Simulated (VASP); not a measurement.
# BaTiO₃: projected density of states

BaTiO₃, cubic, space group Pm3̄m (No. 221); a = 3.984 Å. Calculated in VASP with the PBEsol functional (7 × 7 × 7 k-points). The curves are smoothed (Gaussian, σ = 0.1 eV). Projections count the spheres around the atoms, so they don't add up to the total; percentages are shares of the projected part. Zero is the top of the valence band.

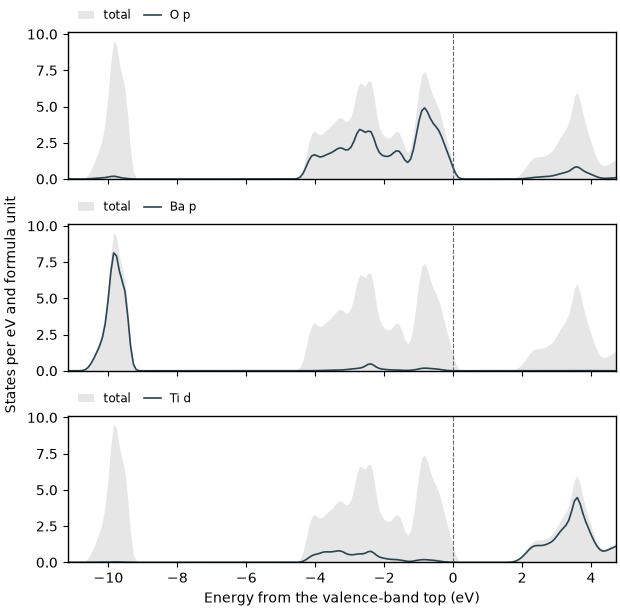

The uppermost 1 eV of the filled states is almost purely O p (91 %). A gap of 1.8 eV follows; the lowest empty states (up to 1.5 eV above the edge) are mainly Ti d (87 %) with O p (12 %). On a band path, which meets the edges better than this mesh, the gap is 1.7 eV. The highest peak of filled states in the plot, at about −9.8 eV, is nearly all Ba p (95 %). The filled states in the plot form two groups, 5.0 eV from each other: 18 electrons per formula unit between −4.4 and 0.0 eV (O p leads) and 6 electrons per formula unit between −10.6 and −9.4 eV (Ba p leads).

PBEsol as a rule gives too small a gap.

Run time: 15 s on 4 MPI ranks of AMD EPYC 7R43 (Zen 3), shared host (VASP, SCF and DOS, PBEsol, BaTiO3, 5 atoms, k-mesh 7×7×7, cutoff 520 eV).
